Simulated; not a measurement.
# NaBr (singlet): one geometry, many settings at distance Br1–Na2 = 1.969 Å

What do other methods and options give for NaBr (singlet) at this geometry, and how long do they take?

Method: the settings change from run to run; program: unnamed code, Gaussian basis.

54 further runs of the same task are left out: 33 for a known fault of the program, 19 that didn't finish, 2 set aside as unsound or not needed. Runs told in other sessions of the task aren't counted.

## (1) The geometry

The geometry derives from a PBE0/def2-TZVP stationary point (not a proven minimum). One bond is set to the value named and the two fragments are kept rigid. No spin-orbit coupling is included. The filled d shell of Br may be among the frozen orbitals whatever the setting's name suggests.

2 atoms, charge 0, spin multiplicity 1.

Atoms are counted from 1 here; the program's logs count them from 0.

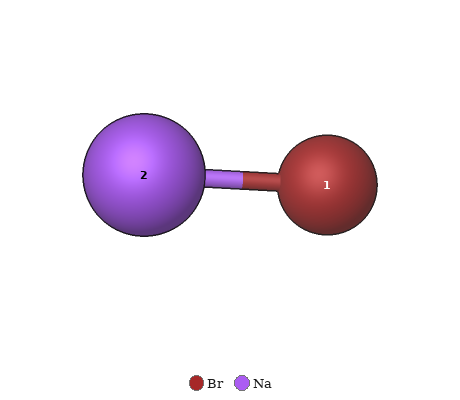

The structure; bromine red, sodium purple; atoms are numbered from 1 in the order of the file.

Geometry (Å):

```
Br    0.0000    0.0000    0.0000
Na    0.0000    0.0000    1.9690
```

## (2) BCCD(T) on RHF/cc-pVDZ

File in.yaml:

```yaml
crystal:
  periodic: [false, false, false]
  atoms:
    - {symbol: Br, position_ang: [0.000000, 0.000000, 0.000000]}
    - {symbol: Na, position_ang: [0.000000, 0.000000, 1.969000]}
basis:
  gaussian: {orbitals: cc-pVDZ}
magnetization: {spin_polarized: false}
correlation: {method: bccd_t, electrons: outside_noble_gas}
scf: {lower_state_search: off}
output: {forces: true}
```

On the command line:

```sh
$ dft run in.yaml --threads 1 --pin off --events-out ev --progress --plain --max-ram 2393MiB
```

Standard output (excerpt; [...] marks lines left out):

```text
Functional definition: HF
  name "HF"
  cite "Fock, Z. Phys. 61, 126 (1930) doi:10.1007/BF01340294"
  parent pbe
[...]
485 factors; integrals over basis functions are off by at most 2.8e-4 eV
[...]
mean field -74402.67901750 eV, -2734.2480219459 hartree, gradient 2.6e-6 eV, S^2 0.000000; 0 other end points of the search recorded, 0 dependent functions left out
19 core orbitals not correlated: weight in the atoms' cores, before any rotation towards them, 0.996 or more for the frozen orbitals, at most 0.003 for the correlated occupied ones
reference -74402.67901750 eV, -2734.2480219459 hartree; 4, 4 occupied and 22, 22 virtual orbitals, 485 factors
second order -3.25624630 eV of doubles, -0.00000000 eV of singles
cycle   1  -3.49190145 eV  change   -2.4e-1 eV  update   3.1e-2
[...]
cycle   9  -3.54186589 eV  change   -7.2e-7 eV  update   3.8e-6
perturbative correction -0.04619113 eV, -0.0016974926 hartree
[...]
Total energy: -74406.26707451 eV, -2734.3798806092 hartree
Atom 0 at     0.000000     0.000000     0.000000 Å, force     0.000000     0.000000   -10.242248 eV/Å
Atom 1 at     0.000000     0.000000     1.969000 Å, force     0.000000    -0.000000    10.242248 eV/Å
Dipole moment:    -0.000000     0.000000     1.481893 e Å
Checks for a lower state left out: starts, cluster_reference, orbital_swaps, neighbouring_geometries, increment
```

Wall time 1.1 s (1 thread of INTEL XEON PLATINUM 8581C at 2.10GHz, shared host).

From the report: correlation -3.5881 eV; largest double amplitude 0.04.

## (3) HF/STO-3G

File in.yaml:

```yaml
crystal:
  periodic: [false, false, false]
  atoms:
    - {symbol: Br, position_ang: [0.000000, 0.000000, 0.000000]}
    - {symbol: Na, position_ang: [0.000000, 0.000000, 1.969000]}
basis:
  gaussian: {orbitals: STO-3G}
magnetization: {spin_polarized: true, initial_magnetization: 0}
hamiltonian: {xc: hf}
output: {orbitals: {seedname: orbitals}}
```

Launched as before.

Standard output:

```text
Functional definition: HF
  name "HF"
  cite "Fock, Z. Phys. 61, 126 (1930) doi:10.1007/BF01340294"
  parent pbe
  exchange = exact_x
  correlation = 0
262 factors; integrals over basis functions are off by at most 6.8e-5 eV
mean field evaluation 1: about -73593.7092 eV, gradient 8.2e0 eV
mean field evaluation 2: about -73593.7188 eV, gradient 8.3e0 eV
mean field evaluation 4: about -73594.1681 eV, gradient 2.2e-1 eV
mean field evaluation 8: about -73594.1692 eV, gradient 5.7e-4 eV
mean field -73594.16922892 eV, -2704.5358352434 hartree, gradient 1.3e-5 eV, S^2 0.000000; 0 other end points of the search recorded, 0 dependent functions left out
reference -73594.16922892 eV, -2704.5358352434 hartree; 23, 23 occupied and 4, 4 virtual orbitals, 262 factors
Total energy: -73594.16922892 eV, -2704.5358352434 hartree
```

Wall time 0.12 s (1 thread of INTEL XEON PLATINUM 8581C at 2.10GHz, shared host).

From the report: ⟨S²⟩ of the determinant 0.000 (pure singlet: 0.00).

## (4) MP2 on RHF/aug-cc-pVDZ

File in.yaml:

```yaml
crystal:
  periodic: [false, false, false]
  atoms:
    - {symbol: Br, position_ang: [0.000000, 0.000000, 0.000000]}
    - {symbol: Na, position_ang: [0.000000, 0.000000, 1.969000]}
basis:
  gaussian: {orbitals: aug-cc-pVDZ}
magnetization: {spin_polarized: false}
correlation: {method: mp2, electrons: outside_noble_gas}
accuracy: high
output: {forces: true}
```

Same command.

Standard output (excerpt; [...] marks lines left out):

```text
Functional definition: HF
  name "HF"
  cite "Fock, Z. Phys. 61, 126 (1930) doi:10.1007/BF01340294"
  parent pbe
[...]
1099 factors; integrals over basis functions are off by at most 4.3e-9 eV
[...]
mean field -74402.76997780 eV, -2734.2513646752 hartree, gradient 9.1e-8 eV, S^2 0.000000; 0 other end points of the search recorded, 0 dependent functions left out
19 core orbitals not correlated: weight in the atoms' cores, before any rotation towards them, 0.996 or more for the frozen orbitals, at most 0.003 for the correlated occupied ones
reference -74402.76997780 eV, -2734.2513646752 hartree; 4, 4 occupied and 40, 40 virtual orbitals, 1099 factors
second order -3.48546082 eV of doubles, -0.00000000 eV of singles
[...]
Total energy: -74406.25543862 eV, -2734.3794529979 hartree
Atom 0 at     0.000000     0.000000     0.000000 Å, force    -0.000000     0.000000   -10.290513 eV/Å
Atom 1 at     0.000000     0.000000     1.969000 Å, force     0.000000    -0.000000    10.290513 eV/Å
Dipole moment:     0.000000    -0.000000     1.545223 e Å
```

Wall time 3.1 s (1 thread of INTEL XEON PLATINUM 8581C at 2.10GHz, shared host).

## (5) MRCISD+Q(relaxed)(4,6)/cc-pVDZ

File in.yaml:

```yaml
crystal:
  periodic: [false, false, false]
  atoms:
    - {symbol: Br, position_ang: [0.000000, 0.000000, 0.000000]}
    - {symbol: Na, position_ang: [0.000000, 0.000000, 1.969000]}
basis:
  gaussian: {orbitals: cc-pVDZ}
correlation: {method: fic_mrcisd_q_relaxed, electrons: outside_noble_gas, active_space: {window: {electrons: 4, orbitals: 6}}}
```

The command is unchanged.

Standard output (excerpt; [...] marks lines left out):

```text
Functional definition: HF
  name "HF"
  cite "Fock, Z. Phys. 61, 126 (1930) doi:10.1007/BF01340294"
  parent pbe
[...]
485 factors; integrals over basis functions are off by at most 2.8e-4 eV
[...]
mean field -74402.67901750 eV, -2734.2480219459 hartree, gradient 2.6e-6 eV, S^2 0.000000; 0 other end points of the search recorded, 0 dependent functions left out
reference -74402.67901750 eV, -2734.2480219459 hartree; 23, 23 occupied and 22, 22 virtual orbitals, 485 factors
state -74403.60900338 eV, -2734.2821982968 hartree
contracted CI cycle   1: correlation 0.00000000 eV, 0.0000000000 hartree, residual 1.24e1 eV
contracted CI cycle   2: correlation -2.47360188 eV, -0.0909031925 hartree, residual 2.17e0 eV
contracted CI cycle   3: correlation -2.55820259 eV, -0.0940122110 hartree, residual 7.25e-1 eV
contracted CI cycle   4: correlation -2.56777864 eV, -0.0943641247 hartree, residual 2.69e-1 eV
contracted CI cycle   5: correlation -2.56935547 eV, -0.0944220720 hartree, residual 9.64e-2 eV
contracted CI cycle   6: correlation -2.56958423 eV, -0.0944304788 hartree, residual 4.05e-2 eV
contracted CI cycle   7: correlation -2.56961835 eV, -0.0944317325 hartree, residual 1.51e-2 eV
contracted CI cycle   8: correlation -2.56962359 eV, -0.0944319252 hartree, residual 5.68e-3 eV
contracted CI cycle   9: correlation -2.56962438 eV, -0.0944319541 hartree, residual 2.11e-3 eV
contracted CI cycle  10: correlation -2.56962448 eV, -0.0944319580 hartree, residual 7.70e-4 eV
state -74403.60900338 eV, -2734.2821982968 hartree; corrected -74406.29793809 eV, -2734.3810148248 hartree
Total energy: -74406.29793809 eV, -2734.3810148248 hartree
```

Run time: 4.5 s. Hardware: 1 thread of INTEL XEON PLATINUM 8581C at 2.10GHz, shared host.

From the report: 225 determinants; active occupations 1.98, 1.98, 0.01, 0.01, 0.01, 0.01.

## (6) CASSCF(4,9)/def2-SVP

File in.yaml:

```yaml
crystal:
  periodic: [false, false, false]
  atoms:
    - {symbol: Br, position_ang: [0.000000, 0.000000, 0.000000]}
    - {symbol: Na, position_ang: [0.000000, 0.000000, 1.969000]}
basis:
  gaussian: {orbitals: def2-SVP}
correlation: {active_space: {window: {electrons: 4, orbitals: 9}}}
scf: {lower_state_search: full}
```

The command is unchanged.

Standard output:

```text
Functional definition: HF
  name "HF"
  cite "Fock, Z. Phys. 61, 126 (1930) doi:10.1007/BF01340294"
  parent pbe
  exchange = exact_x
  correlation = 0
444 factors; integrals over basis functions are off by at most 4.4e-4 eV
mean field evaluation 1: about -74392.5705 eV, gradient 1.4e1 eV
mean field evaluation 2: about -74392.6683 eV, gradient 1.4e1 eV
mean field evaluation 4: about -74393.3030 eV, gradient 7.2e-1 eV
mean field evaluation 8: about -74393.3090 eV, gradient 3.1e-3 eV
mean field -74393.30904209 eV, -2733.9036817007 hartree, gradient 1.8e-6 eV, S^2 0.000000; 0 other end points of the search recorded, 0 dependent functions left out
reference -74393.30904209 eV, -2733.9036817007 hartree; 23, 23 occupied and 24, 24 virtual orbitals, 444 factors
state -74394.71539060 eV, -2733.9553640553 hartree
Total energy: -74394.71539060 eV, -2733.9553640553 hartree
```

Run time: 8.5 s. Hardware: 1 thread of INTEL XEON PLATINUM 8581C at 2.10GHz, shared host.

From the report: 1,296 determinants; active occupations 1.97, 1.97, 0.01, 0.01, 0.01, 0.01, 0.01, 0.01, 0.00.

## (7) The runs in one table

Where basis and cores are those of an earlier RCCSDTQ/cc-pVDZ run (-74406.2793 eV), and the records show the same count of frozen orbitals and kind of state, the miss against it is given; a blank cell means that this couldn't be shown.

| level | correlated | functions | energy (eV) | from RCCSDTQ (meV) | time |
| --- | --- | --- | --- | --- | --- |
| BCCD(T) on RHF/cc-pVDZ | outside noble gas | 45 | -74406.2671 | 12.2 | 1.1 s |
| HF/STO-3G |  | 27 | -73594.1692 |  | 0.12 s |
| MP2 on RHF/aug-cc-pVDZ | outside noble gas | 63 | -74406.2554 |  | 3.1 s |
| MRCISD+Q(relaxed)(4,6)/cc-pVDZ | outside noble gas | 45 | -74406.2979 | -18.6 | 4.5 s |
| CASSCF(4,9)/def2-SVP |  | 47 | -74394.7154 |  | 8.5 s |

## (8) Results

```
quantity                        value
    runs                            5
quickest            HF/STO-3G, 0.12 s
 slowest  CASSCF(4,9)/def2-SVP, 8.5 s
```

**Reading.** Total energies in different bases, with other cores or another treatment of relativity can't be set against each other. «valence» and «outside noble gas» are the program's key words; the logs give how many orbitals each freezes, and for Ga to Kr the 3d shell needn't follow the word's plain sense. CASSCF(4,9)/def2-SVP took 71 times as long as HF/STO-3G; the jobs differ in more than the method. Among the correlated runs with a miss given, it spans -19 to +12 meV.

Hardware for the timed runs behind this: one thread of Intel Xeon Platinum 8581C. The machines were shared with other jobs. The program was a development build.
